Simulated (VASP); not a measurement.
# Counting the atoms in a cell of AlFe₂B₂

AlFe₂B₂ in the orthorhombic space group Cmmm, a = 2.894 Å, b = 11.006 Å and c = 2.791 Å. This is the relaxed structure, by PBEsol in VASP.

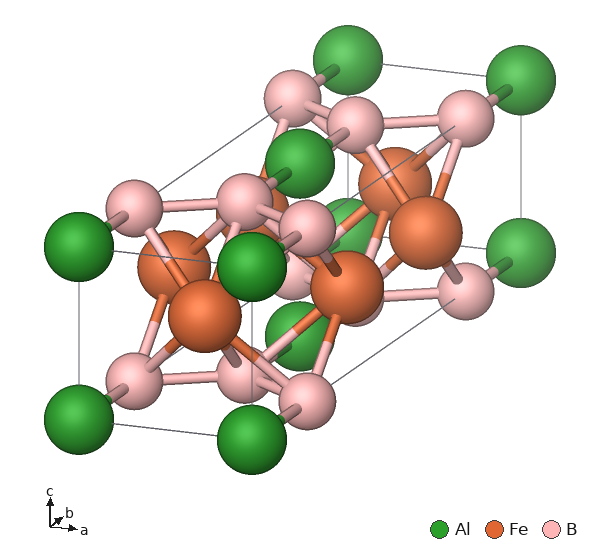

The picture shows more atoms than one cell owns: a corner is shared by eight cells, an edge by four and a face by two. That gives:

| element | place | drawn | share of each | atoms |
| --- | --- | --- | --- | --- |
| Al | at a corner | 8 | 1/8 | 1 |
| Al | on a face | 2 | 1/2 | 1 |
| Fe | on a face | 4 | 1/2 | 2 |
| Fe | inside | 2 | 1 | 2 |
| B | on an edge | 8 | 1/4 | 2 |
| B | on a face | 4 | 1/2 | 2 |

So the cell holds 2 Al, 4 Fe and 4 B, which is two formula units of AlFe₂B₂.

Its volume is 88.89 Å³ and the atoms in it weigh 320.58 u, so the density is 320.58 × 1.6605 / 88.89 = 5.99 g/cm³.

Measured cost: 10 min on 4 MPI ranks of AMD EPYC 7R43 (Zen 3), shared host (VASP, cell relaxation, PBEsol, spin-polarised, AlFe2B2, 5 atoms, k-mesh 10×10×10, cutoff 450 eV).
